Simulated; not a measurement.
# Charge state 0 of In_Al in AlN (F-43m)

How does the lattice of AlN (F-43m) respond to In_Al at charge 0, and which states lie at the filling edge? The model is a cell of 54 host atoms with 1 Al taken out and 1 In put in.

Calculated with an electronic-structure code; plane-wave PAW DFT, r2SCAN; relaxation and single points of a defect supercell.

## 1. Starting point

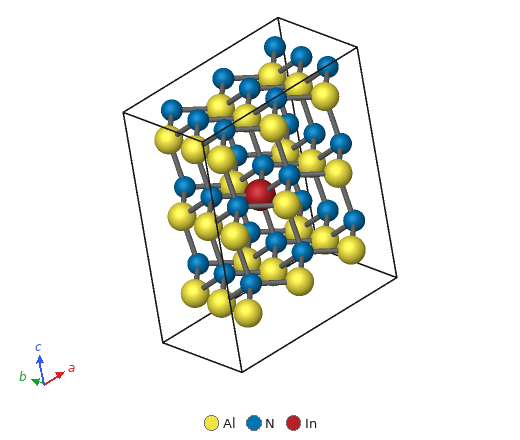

The starting structure, seen slightly off an axis (aluminium yellow, nitrogen blue, indium red).

The cell holds 54 atoms: 26 Al, 27 N and 1 In. Its edges and angles: a = 9.269 Å, b = 9.269 Å, c = 9.269 Å, α = 60.0°, β = 60.0°, γ = 60.0°. It derives from AlN (space group F-43m). Nearest the centre at fractional (0.333, 0.667, 0.667): In35 at 0.00 Å, N34 at 1.89 Å, N30 at 1.89 Å, N18 at 1.89 Å, N36 at 1.89 Å, Al23 at 3.09 Å, Al31 at 3.09 Å, Al5 at 3.09 Å.

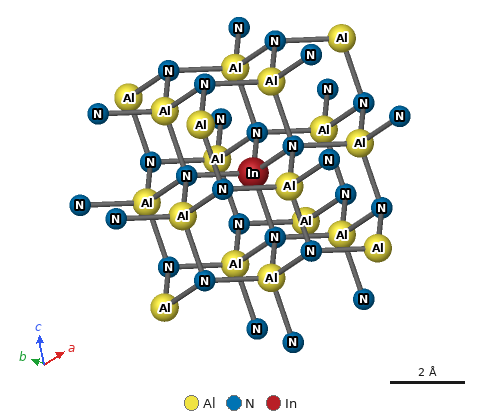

The atoms within 5 Å of the centre.

As a file:

```xyz
54
Lattice="0.0000 6.5542 6.5542 6.5542 0.0000 6.5542 6.5542 6.5542 0.0000" Properties=species:S:1:pos:R:3 pbc="T T T"
Al    0.0000    0.0000    0.0000
N     1.0924    1.0924    1.0924
Al    2.1847    2.1847    0.0000
N     3.2771    3.2771    1.0924
Al    4.3695    4.3695    0.0000
N     5.4618    5.4618    1.0924
Al    2.1847    0.0000    2.1847
N     3.2771    1.0924    3.2771
Al    4.3695    2.1847    2.1847
N     5.4618    3.2771    3.2771
Al    6.5542    4.3695    2.1847
N     7.6466    5.4618    3.2771
Al    4.3695    0.0000    4.3695
N     5.4618    1.0924    5.4618
Al    6.5542    2.1847    4.3695
N     7.6466    3.2771    5.4618
Al    8.7389    4.3695    4.3695
N     9.8313    5.4618    5.4618
Al    0.0000    2.1847    2.1847
N     1.0924    3.2771    3.2771
Al    2.1847    4.3695    2.1847
N     3.2771    5.4618    3.2771
Al    4.3695    6.5542    2.1847
N     5.4618    7.6466    3.2771
Al    2.1847    2.1847    4.3695
N     3.2771    3.2771    5.4618
Al    4.3695    4.3695    4.3695
N     5.4618    5.4618    5.4618
Al    6.5542    6.5542    4.3695
N     7.6466    7.6466    5.4618
Al    4.3695    2.1847    6.5542
N     5.4618    3.2771    7.6466
Al    6.5542    4.3695    6.5542
N     7.6466    5.4618    7.6466
In    8.7389    6.5542    6.5542
N     9.8313    7.6466    7.6466
Al    0.0000    4.3695    4.3695
N     1.0924    5.4618    5.4618
Al    2.1847    6.5542    4.3695
N     3.2771    7.6466    5.4618
Al    4.3695    8.7389    4.3695
N     5.4618    9.8313    5.4618
Al    2.1847    4.3695    6.5542
N     3.2771    5.4618    7.6466
Al    4.3695    6.5542    6.5542
N     5.4618    7.6466    7.6466
Al    6.5542    8.7389    6.5542
N     7.6466    9.8313    7.6466
Al    4.3695    4.3695    8.7389
N     5.4618    5.4618    9.8313
Al    6.5542    6.5542    8.7389
N     7.6466    7.6466    9.8313
Al    8.7389    8.7389    8.7389
N     9.8313    9.8313    9.8313
```

The host's dielectric constants go in as inputs: 4.64 for the electrons alone, 8.51 with the ions, computed on the host (DFPT, PBEsol, on the r2SCAN cell), and a cell off the functional's own equilibrium shifts the ionic part.

The cell's shortest repeat is 9.3 Å.

## 2. Relaxation, r2SCAN

Each atom starts 0.05 Å or so off its site in a random direction: a symmetric start keeps its symmetry, and would miss off-centre moves and Jahn–Teller distortions. Forces are taken at one point at (¼, ¼, ¼).

q0.relax/input.yaml

```yaml
crystal:
  lattice:
    - [0.0, 6.55418986, 6.55418986]
    - [6.55418986, 0.0, 6.55418986]
    - [6.55418986, 6.55418986, 0.0]
  atoms:
    - { symbol: Al, position: [0.0, 0.0, 0.0] }
    - { symbol: "N", position: [0.08333333, 0.08333333, 0.08333333] }
    - { symbol: Al, position: [0.0, 0.0, 0.33333333] }
    - { symbol: "N", position: [0.08333333, 0.08333333, 0.41666667] }
    - { symbol: Al, position: [0.0, 0.0, 0.66666667] }
    - { symbol: "N", position: [0.08333333, 0.08333333, 0.75] }
    - { symbol: Al, position: [0.0, 0.33333333, 0.0] }
    - { symbol: "N", position: [0.08333333, 0.41666667, 0.08333333] }
    - { symbol: Al, position: [0.0, 0.33333333, 0.33333333] }
    - { symbol: "N", position: [0.08333333, 0.41666667, 0.41666667] }
    - { symbol: Al, position: [0.0, 0.33333333, 0.66666667] }
    - { symbol: "N", position: [0.08333333, 0.41666667, 0.75] }
    - { symbol: Al, position: [0.0, 0.66666667, 0.0] }
    - { symbol: "N", position: [0.08333333, 0.75, 0.08333333] }
    - { symbol: Al, position: [0.0, 0.66666667, 0.33333333] }
    - { symbol: "N", position: [0.08333333, 0.75, 0.41666667] }
    - { symbol: Al, position: [0.0, 0.66666667, 0.66666667] }
    - { symbol: "N", position: [0.08333333, 0.75, 0.75] }
    - { symbol: Al, position: [0.33333333, 0.0, 0.0] }
    - { symbol: "N", position: [0.41666667, 0.08333333, 0.08333333] }
    - { symbol: Al, position: [0.33333333, 0.0, 0.33333333] }
    - { symbol: "N", position: [0.41666667, 0.08333333, 0.41666667] }
    - { symbol: Al, position: [0.33333333, 0.0, 0.66666667] }
    - { symbol: "N", position: [0.41666667, 0.08333333, 0.75] }
    - { symbol: Al, position: [0.33333333, 0.33333333, 0.0] }
    - { symbol: "N", position: [0.41666667, 0.41666667, 0.08333333] }
    - { symbol: Al, position: [0.33333333, 0.33333333, 0.33333333] }
    - { symbol: "N", position: [0.41666667, 0.41666667, 0.41666667] }
    - { symbol: Al, position: [0.33333333, 0.33333333, 0.66666667] }
    - { symbol: "N", position: [0.41666667, 0.41666667, 0.75] }
    - { symbol: Al, position: [0.33333333, 0.66666667, 0.0] }
    - { symbol: "N", position: [0.41666667, 0.75, 0.08333333] }
    - { symbol: Al, position: [0.33333333, 0.66666667, 0.33333333] }
    - { symbol: "N", position: [0.41666667, 0.75, 0.41666667] }
    - { symbol: In, position: [0.33333333, 0.66666667, 0.66666667] }
    - { symbol: "N", position: [0.41666667, 0.75, 0.75] }
    - { symbol: Al, position: [0.66666667, 0.0, 0.0] }
    - { symbol: "N", position: [0.75, 0.08333333, 0.08333333] }
    - { symbol: Al, position: [0.66666667, 0.0, 0.33333333] }
    - { symbol: "N", position: [0.75, 0.08333333, 0.41666667] }
    - { symbol: Al, position: [0.66666667, 0.0, 0.66666667] }
    - { symbol: "N", position: [0.75, 0.08333333, 0.75] }
    - { symbol: Al, position: [0.66666667, 0.33333333, 0.0] }
    - { symbol: "N", position: [0.75, 0.41666667, 0.08333333] }
    - { symbol: Al, position: [0.66666667, 0.33333333, 0.33333333] }
    - { symbol: "N", position: [0.75, 0.41666667, 0.41666667] }
    - { symbol: Al, position: [0.66666667, 0.33333333, 0.66666667] }
    - { symbol: "N", position: [0.75, 0.41666667, 0.75] }
    - { symbol: Al, position: [0.66666667, 0.66666667, 0.0] }
    - { symbol: "N", position: [0.75, 0.75, 0.08333333] }
    - { symbol: Al, position: [0.66666667, 0.66666667, 0.33333333] }
    - { symbol: "N", position: [0.75, 0.75, 0.41666667] }
    - { symbol: Al, position: [0.66666667, 0.66666667, 0.66666667] }
    - { symbol: "N", position: [0.75, 0.75, 0.75] }
  host:
    repeats: [3, 3, 3]
    atoms:
      - { symbol: Al, position: [0.0, 0.0, 0.0] }
      - { symbol: "N", position: [0.25, 0.25, 0.25] }
basis:
  ecutwfc: 500
  xc_grid: 2
hamiltonian:
  xc: r2scan
  pseudopotentials: { kind: paw, paw: { folder: soft_1 } }
kpoints:
  mp_grid: { grid: [1, 1, 1], shift: [0.25, 0.25, 0.25] }
scf:
  occupations: { method: fixed }
  max_iter: 60
output:
  forces: true
  charged_corrections:
    epsilon: 4.64
    static_epsilon: 8.51
    defect_position: [0.333333, 0.666667, 0.666667]
relax:
  f_tol: 0.02
  max_steps: 80
  random_displacement: { amplitude: 0.05, seed: 3252 }
checkpoint:
  write: "../q0.relax.run"
  compress: false
  write_wavefunctions: true
  write_every: 100000
```

On the command line:

```sh
$ dft run input.yaml --threads 4 --pin off --max-ram 7536MiB --backend cpu --events-out ev --progress --plain --runs-dir out
```

Numbers of over 12 decimals in the logs are rounded to 6 here.

Output:

```text
[... repeated set-up lines and file paths are left out, and long positions are rounded to six places ...]
Engine: dft, aarch64-unknown-linux-gnu
Pseudopotentials: kind: paw
Pseudopotential: Al, paw, valence charge 3, recommended cutoff 500 eV (meta_gga), soft_1/Al.paw
Pseudopotential: N, paw, valence charge 5, recommended cutoff 500 eV (meta_gga), soft_1/N.paw
Pseudopotential: In, paw, valence charge 13, recommended cutoff 500 eV (meta_gga), soft_1/In.paw
Functional definition: r2SCAN
  parameter k0 = 0.174
  parameter k1 = 0.065
  parameter a1 = 4.9479
  exchange = r2scan_x(k0 = k0, k1 = k1, a1 = a1)
  correlation = r2scan_c
Crystal: 54 atoms, lattice volume = 563.102 Å³
Basis set: ecut = 500 eV, 14331 PW (Γ), exchange–correlation on 144×144×144 points (8 copies of the dense FFT grid, shifted against one another)
Bands: 167, of which v1, the nominal top of the filled ones, is band 113 counted from 1 (112 counted from 0)
Symmetry: 1 space group operations
k-points: 1
Non-local potential: Al, projectors of the file, l = 0: 2, l = 1: 2, l = 2: 1
Non-local potential: N, projectors of the file, l = 0: 2, l = 1: 2, l = 2: 1
Non-local potential: In, projectors of the file, l = 0: 2, l = 1: 2, l = 2: 2, l = 3: 1
PAW form: soft (Blöchl's): semilocal exchange-correlation on the pseudo side does not see the compensation charge
PAW frozen core: Al, regenerated for the run's functional (the file was generated under x = pbe(κ = 0.804, μ = 0.219515), c = pbe(β = 0.066725))
PAW frozen core: N, regenerated for the run's functional (the file was generated under x = pbe(κ = 0.804, μ = 0.219515), c = pbe(β = 0.066725))
PAW frozen core: In, regenerated for the run's functional (the file was generated under x = pbe(κ = 0.804, μ = 0.219515), c = pbe(β = 0.066725))
PAW one-centre angular grid: Al, 302 points (default); XC on 160 Gauss nodes
PAW one-centre angular grid: N, 302 points (default); XC on 160 Gauss nodes
PAW one-centre angular grid: In, 590 points (default); XC on 160 Gauss nodes
Initial density: superposition of atomic densities (chi_scale 0.1, normalization cell, long waves kept (reshape's long-wave potential 0.20 eV rms))
Initial wavefunctions: pseudopotential atomic-orbital guess
Functional: x = r2scan, c = r2scan; τ floored in thin density (d = 2e-4 eV/Å³)
SCF iter   1: F=—  HF=-30158.272217 eV  |F-HF|=—  |Δ(HF+E_count)|=         —  Δρ=1.37e-1  dr2=1.30e2  dr2_τ=1.52e1  ethr=3.10e-3  ⟨swp⟩=5.0  Hψ=578  notcnv=0  defer=50
preconditioner: auto → Resta (q_TF=auto, 2.343 Å⁻¹)  ε∞=3.3  [insulator: Δε(μ)=5.607 eV  Ē_g=15.670 eV  n_scr=112 (ndim 8)  ℏωp=23.5 eV  f_vac=0.000  ε∞_Penn≈3.3]
SCF iter   2: F=—  HF=-30126.254650 eV  |F-HF|=—  |Δ(HF+E_count)|=    3.20e1  Δρ=4.78e-2  dr2=9.18e0  dr2_τ=2.77e0  ethr=3.10e-3  ⟨swp⟩=3.0  Hψ=335  notcnv=0  defer=50
SCF iter   3: F=—  HF=-30128.744225 eV  |F-HF|=—  |Δ(HF+E_count)|=    2.49e0  Δρ=2.41e-2  dr2=2.12e0  dr2_τ=1.16e-1  ethr=3.10e-3  ⟨swp⟩=3.0  Hψ=219  notcnv=0  defer=50
SCF iter   4: F=—  HF=-30129.024370 eV  |F-HF|=—  |Δ(HF+E_count)|=   2.80e-1  Δρ=2.38e-3  dr2=2.49e-2  dr2_τ=3.34e-3  ethr=9.37e-4  ⟨swp⟩=3.0  Hψ=282  notcnv=0  defer=50
SCF iter   5: F=—  HF=-30129.024520 eV  |F-HF|=—  |Δ(HF+E_count)|=   1.51e-4  Δρ=8.44e-4  dr2=3.47e-3  dr2_τ=5.07e-4  ethr=1.10e-5  ⟨swp⟩=3.0  Hψ=233  notcnv=0  defer=52
SCF iter   6: F=—  HF=-30129.024361 eV  |F-HF|=—  |Δ(HF+E_count)|=   1.59e-4  Δρ=2.59e-4  dr2=3.82e-4  dr2_τ=4.64e-5  ethr=1.53e-6  ⟨swp⟩=2.0  Hψ=232  notcnv=0  defer=52
SCF iter   7: F=—  HF=-30129.024372 eV  |F-HF|=—  |Δ(HF+E_count)|=   1.04e-5  Δρ=6.59e-5  dr2=2.29e-5  dr2_τ=1.88e-6  ethr=1.69e-7  ⟨swp⟩=2.0  Hψ=229  notcnv=0  defer=52
SCF iter   8: F=-30129.024374 eV  HF=-30129.024375 eV  |F-HF|=7.43e-7  |Δ(HF+E_count)|=   3.36e-6  Δρ=1.85e-5  dr2=1.83e-6  dr2_τ=2.11e-7  ethr=4.42e-9  ⟨swp⟩=4.0  Hψ=477  notcnv=0
SCF 1 converged in 8 iterations: F = -30129.024374 eV  dr2 = 1.83e-6
  greatest PAW one-centre occupation: 0.985 electrons in one spin orbital (limit 2), on the In atom at site 34 (counted from 0), in its partial waves of l = 2
relax step   1: F+E_penalty+E_count = -30129.02437439 eV  Δ(F+E_penalty+E_count) = +0.000e0 eV  max|allowed force component| = 5.293e0 eV/Å  Δτ_max = 0.0000 Å  (8 SCF iters, dr2 threshold 1.00e-5 eV, accepted)
[... the SCF cycles and remarks between the steps are left out from here to the last step ...]
relax step   2: F+E_penalty+E_count = -30132.46681299 eV  Δ(F+E_penalty+E_count) = -3.442e0 eV  max|allowed force component| = 1.468e0 eV/Å  Δτ_max = 0.1722 Å  (6 SCF iters, dr2 threshold 1.00e-4 eV, accepted)
relax step   3: F+E_penalty+E_count = -30133.08665276 eV  Δ(F+E_penalty+E_count) = -6.198e-1 eV  max|allowed force component| = 9.160e-2 eV/Å  Δτ_max = 0.0607 Å  (5 SCF iters, dr2 threshold 1.00e-4 eV, accepted)
relax step   4: F+E_penalty+E_count = -30133.08878075 eV  Δ(F+E_penalty+E_count) = -2.128e-3 eV  max|allowed force component| = 3.142e-2 eV/Å  Δτ_max = 0.0058 Å  (5 SCF iters, dr2 threshold 5.24e-7 eV, accepted)
SCF iter   1: F=—  HF=-30133.089249 eV  |F-HF|=—  |Δ(HF+E_count)|=         —  Δρ=1.24e-4  dr2=1.09e-4  dr2_τ=1.46e-4  ethr=3.94e-7  ⟨swp⟩=4.0  Hψ=334  notcnv=0  defer=51
SCF iter   2: F=—  HF=-30133.089239 eV  |F-HF|=—  |Δ(HF+E_count)|=   1.01e-5  Δρ=5.53e-5  dr2=2.13e-5  dr2_τ=7.81e-7  ethr=4.82e-8  ⟨swp⟩=2.0  Hψ=261  notcnv=0  defer=50
SCF iter   3: F=—  HF=-30133.089008 eV  |F-HF|=—  |Δ(HF+E_count)|=   2.31e-4  Δρ=1.93e-5  dr2=2.02e-6  dr2_τ=2.93e-7  ethr=9.41e-9  ⟨swp⟩=2.0  Hψ=198  notcnv=0  defer=50
SCF iter   4: F=—  HF=-30133.089008 eV  |F-HF|=—  |Δ(HF+E_count)|=   1.56e-7  Δρ=5.77e-6  dr2=2.46e-7  dr2_τ=2.13e-8  ethr=8.95e-10  ⟨swp⟩=2.0  Hψ=228  notcnv=0  defer=50
SCF iter   5: F=-30133.089008 eV  HF=-30133.089008 eV  |F-HF|=1.05e-8  |Δ(HF+E_count)|=   8.27e-9  Δρ=2.01e-6  dr2=2.40e-8  dr2_τ=4.25e-9  ethr=4.42e-11  ⟨swp⟩=4.0  Hψ=477  notcnv=0
SCF 5 converged in 5 iterations: F = -30133.089008 eV  dr2 = 2.40e-8
relax step   5: F+E_penalty+E_count = -30133.08900788 eV  Δ(F+E_penalty+E_count) = -2.271e-4 eV  max|allowed force component| = 4.605e-3 eV/Å  Δτ_max = 0.0011 Å  (5 SCF iters, accepted)
NSCF: frozen V_eff on 1 k-points
the band table was solved once a step of the walk had ended and its energy, with any forces and stress, was formed, with the checks that follow a solve (976 applications of the Hamiltonian). They found nothing against the state; [...]
iter 1 solved again at ethr=1.06e-11 eV; its pass at ethr=3.10e-3 eV (dr2=2.39e-8 eV) is discarded
SCF iter   1: F=—  HF=-30133.089008 eV  |F-HF|=—  |Δ(HF+E_count)|=         —  Δρ=2.01e-6  dr2=2.40e-8  dr2_τ=4.24e-9  ethr=1.06e-11  ⟨swp⟩=1.0  Hψ=467  notcnv=0
SCF iter   2: F=-30133.089008 eV  HF=-30133.089008 eV  |F-HF|=8.29e-10  |Δ(HF+E_count)|=   1.46e-9  Δρ=7.86e-7  dr2=4.03e-9  dr2_τ=5.75e-10  ethr=1.06e-11  ⟨swp⟩=3.0  Hψ=395  notcnv=0
SCF 6 converged in 2 iterations: F = -30133.089008 eV  dr2 = 4.03e-9
NSCF: frozen V_eff on 1 k-points
the band table was solved once a step of the walk had ended and its energy, with any forces and stress, was formed, with the checks that follow a solve (655 applications of the Hamiltonian). They found nothing against the state; [...]
SCF converged after 2 iterations
Free energy (F): -30133.089008 eV
Harris-Foulkes:  -30133.089008 eV  (|F-HF|=8.29e-10)
Internal energy: -30133.089008 eV  (E = F + TS)
E sigma→0 (E₀):  -30133.089008 eV
Fermi energy:    7.178974 eV
--- Per-component energies (eV) ---
  E_band       = 324.276813
  E_kinetic    = 4474.853610
  E_local      = -7046.397746  (includes V_loc(G=0)·N_el)
  E_nonlocal   = 1497.985470
  E_hartree    = 2713.244073
  E_xc         = -2698.340466
  E_vxc        = -3247.668926  (∫ρ·V_xc dr)
  E_paw        = -20100.665716  (= ΣΔE_a)
  E_vpaw       = -955.478807  (= ΣTr[D̂ρ^β])
  E_aug_tail   = -0.000288  (compensation charges beyond the density's cutoff)
  E_vtau       = 174.495162  (kinetic-family band-sum trace: ∫τ·v_τ [+ j·A + Jᵃ·Aᵃ] dr)
  E_ewald      = -8972.372435
  E_core_change = -1.395511  (= ΣΔE_core)
  E_smearing   = -0.000000  (= −TS)
  E_closure    = -0.000000  (closes the sum)
  Σ components = -30133.089008   (vs F -30133.089008, Δ=0.00e0)
--- Forces (eV/Å), atoms counted from 1 ---
  atom   1  Al    -0.00008486     0.00191569    -0.00226795
  atom   2  N     -0.00004000    -0.00048806     0.00016285
  [... 2 atoms left out ...]
  atom   5  Al    -0.00128004     0.00038039    -0.00377967
  [... 7 atoms left out ...]
  atom  13  Al    -0.00145172     0.00011942     0.00108282
  [... 4 atoms left out ...]
  atom  18  N      0.00300775    -0.00026830    -0.00098765
  [... 4 atoms left out ...]
  atom  23  Al     0.00114508    -0.00037219    -0.00224248
  [... 6 atoms left out ...]
  atom  30  N     -0.00031498     0.00161840     0.00068464
  atom  31  Al    -0.00284509    -0.00082602    -0.00244377
  [... 2 atoms left out ...]
  atom  34  N     -0.00063182     0.00177903     0.00344958
  atom  35  In    -0.00107953    -0.00022634     0.00161787
  atom  36  N      0.00161915     0.00075739     0.00066373
  [... 16 atoms left out ...]
  atom  53  Al    -0.00055285     0.00148674    -0.00275592
  [... 1 atom left out ...]
  max |Σ_I F_I| component: 2.12e-2 eV/Å
--- Band table (eV) ---
  k-point 0: bands = ["-8.6542", "-7.9639", "-7.7150", "-7.7149", [... 159 left out ...] "18.3629", "18.4088", "18.9570", "19.0977"]
--- Relaxed structure (5 steps of the walk, 5 accepted, 0 SCFs on fresh bases) ---
  F+E_penalty+E_count = -30133.08900788 eV   max|allowed force component| = 4.605e-3 eV/Å
  atoms:
    - { symbol: Al, position: [0.000541, 0.000275, -0.001385] }
    - { symbol: N, position: [0.084174, 0.083849, 0.082208] }
    [... 2 atoms left out ...]
    - { symbol: Al, position: [-0.003374, 0.003359, 0.665712] }
    [... 7 atoms left out ...]
    - { symbol: Al, position: [-0.003401, 0.667373, 0.001705] }
    [... 4 atoms left out ...]
    - { symbol: N, position: [0.059371, 0.758452, 0.756798] }
    [... 4 atoms left out ...]
    - { symbol: Al, position: [0.334183, 0.003920, 0.665773] }
    [... 6 atoms left out ...]
    - { symbol: N, position: [0.425179, 0.392626, 0.756805] }
    - { symbol: Al, position: [0.334151, 0.667416, 0.002316] }
    [... 2 atoms left out ...]
    - { symbol: N, position: [0.425155, 0.758435, 0.391041] }
    - { symbol: In, position: [0.334334, 0.667599, 0.666024] }
    - { symbol: N, position: [0.426225, 0.759450, 0.757841] }
    [... 16 atoms left out ...]
    - { symbol: Al, position: [0.670688, 0.667407, 0.665758] }
    [... 1 atom left out ...]
```

It took 44 s on 4 threads of Arm Neoverse V1, shared host; peak memory 1.2 GiB; 2.8 min of CPU time.

Relaxation path:

```
step  energy less that of the first step (eV)  largest force component (eV/Å)
   1                                   0.0000                          5.2929
   2                                  -3.4424                          1.4682
   3                                  -4.0623                          0.0916
   4                                  -4.0644                          0.0314
   5                                  -4.0646                          0.0046
```

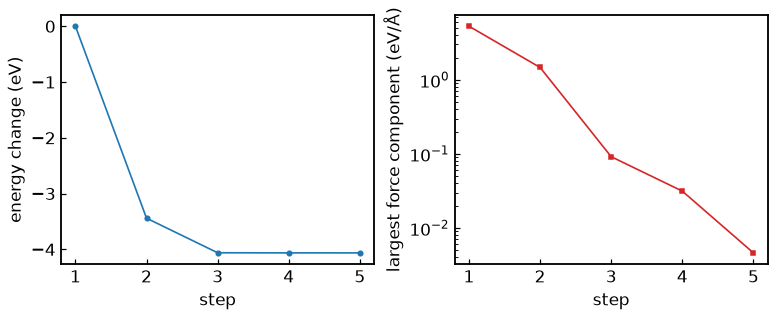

Energy and largest force along the relaxation.

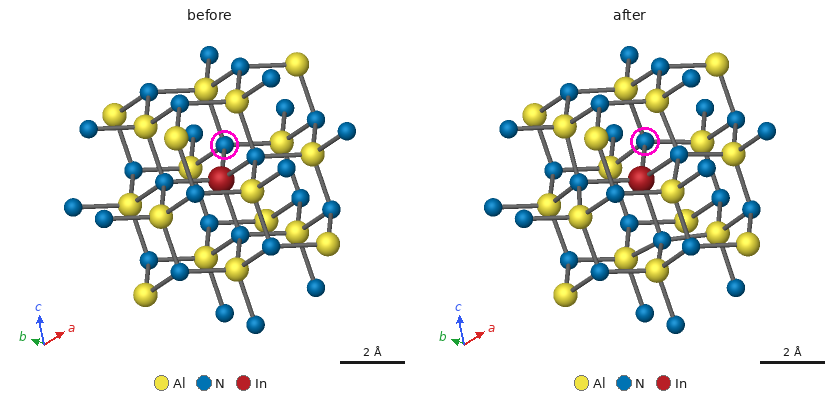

Before and after: the atoms that start within 5 Å of the centre. N36, which moves most, is ringed if it is among them.

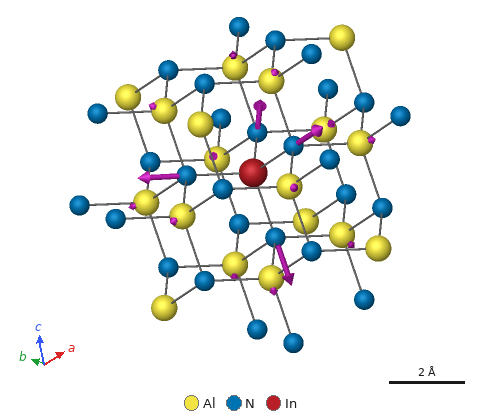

Displacements in the relaxation from the typed sites near the centre, exaggerated, the mean shift taken out; the longest in the cell stands for 0.20 Å.

The atoms that moved most (Å, from the sites as typed, ahead of the random displacement, the mean shift of all atoms taken out):

```
atom      dx      dy      dz  length
 N36   0.118   0.118   0.118   0.204
 N18   0.104  -0.109  -0.108   0.186
 N30  -0.108   0.104  -0.109   0.186
 N34  -0.108  -0.108   0.104   0.185
Al31   0.025   0.025   0.004   0.035
Al29  -0.025   0.001  -0.025   0.035
Al23   0.024   0.004   0.025   0.035
Al53   0.003   0.024   0.024   0.035
```

The largest force component ends at 0.0046 eV/Å, within the tolerance of 0.02 eV/Å. The energy fell by 4.06 eV, counted from the randomly displaced start.

Neighbours of In35 at the end:

```
atom  distance (Å)
 N18         2.081
 N30         2.081
 N34         2.081
 N36         2.085
Al31         3.115
Al23         3.116
Al53         3.116
Al25         3.121
Al13         3.121
Al47         3.121
 Al5         3.121
Al21         3.121
Al51         3.121
Al17         3.133
Al29         3.133
Al33         3.133
```

(Continued in part 2 of 2.)

[Logs are printed without paths, hosts, clocks, repeated set-up lines and the standing remarks that a program may print on its own settings, such as how far it seeks lower states.]

[Hosts, paths, dates, database ids (printed as entryN), source tags and the programs' standing remarks are cut or masked in the printed files.]

[A defect's name tells the site on which it was built; relaxed atoms can leave that site.]

[For some hosts the program warned that the k-mesh of the response run may be too coarse for force constants and the static dielectric constant; such warnings are not shown here.]
